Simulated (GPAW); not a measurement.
# Al3Cu: what the fields show

```xyz
4
Lattice="2.7784 0.0000 0.0000 0.0000 2.7784 0.0000 0.0000 0.0000 7.5134" Properties=species:S:1:pos:R:3 pbc="T T T"
Cu    0.0000    0.0000    0.0000
Al    1.3892    1.3892    5.8145
Al    1.3892    1.3892    1.6989
Al    0.0000    0.0000    3.7567
```

Space group P4/mmm; a structure from a database of computed crystals, not necessarily the ambient phase.

Level of theory: Kohn-Sham DFT of a periodic cell, PBEsol, PAW data sets made by gpaw-setup for the functional (GPAW).

The density is the valence pseudo-density of a PAW calculation; it isn't the true density close to the nuclei.

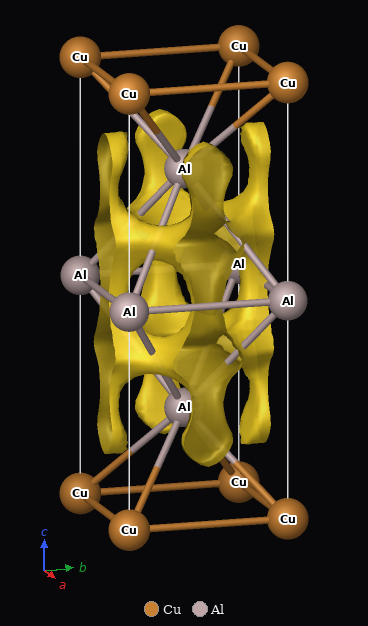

Figure 1. Isosurface of the electron localisation function at 0.55 (yellow), seen slightly off an axis. Core shells and regions of very low density are left out. Sticks mark near contacts.

### Describe the localisation domains.

At this value the surface marks out sheets that run through the cell in two directions, counted in one cell of 4 atoms. Any copies at cell faces, edges or corners count once. Profiles from the grid: Al–Cu (2.60 Å): the ELF is about 0.45 at the midpoint. Cu–Cu (2.78 Å): the ELF is about 0.25 at the midpoint; no localised pair shows between them.

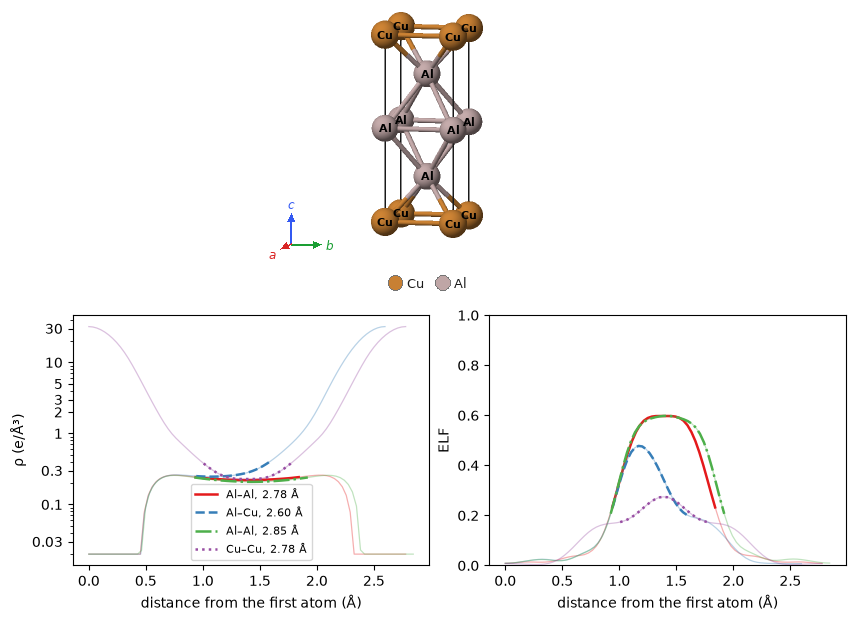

Figure 2. Valence pseudo-density and electron localisation function along straight lines between neighbouring atoms. Thin, pale parts lie inside the atomic spheres. The structure is drawn too.

### What can be read from the curves?

Al–Al (2.78 Å): the density is about 0.22 e/Å³ at the midpoint; the ELF reaches about 0.60 near the midpoint.
Al–Cu (2.60 Å): ρ at the midpoint is about 0.26 e/Å³; the ELF is about 0.45 at the midpoint.
Al–Al (2.85 Å): the density is about 0.21 e/Å³ at the midpoint; the ELF reaches about 0.60 near the midpoint.
Cu–Cu (2.78 Å): ρ is about 0.23 e/Å³ halfway; the ELF is about 0.25 at the midpoint: no localised pair shows between them.

Time and hardware: the PBEsol single point behind this (4 atoms in its input) took 45 s on one thread of Arm Neoverse V2. The host was shared with other jobs, which can slow a run.
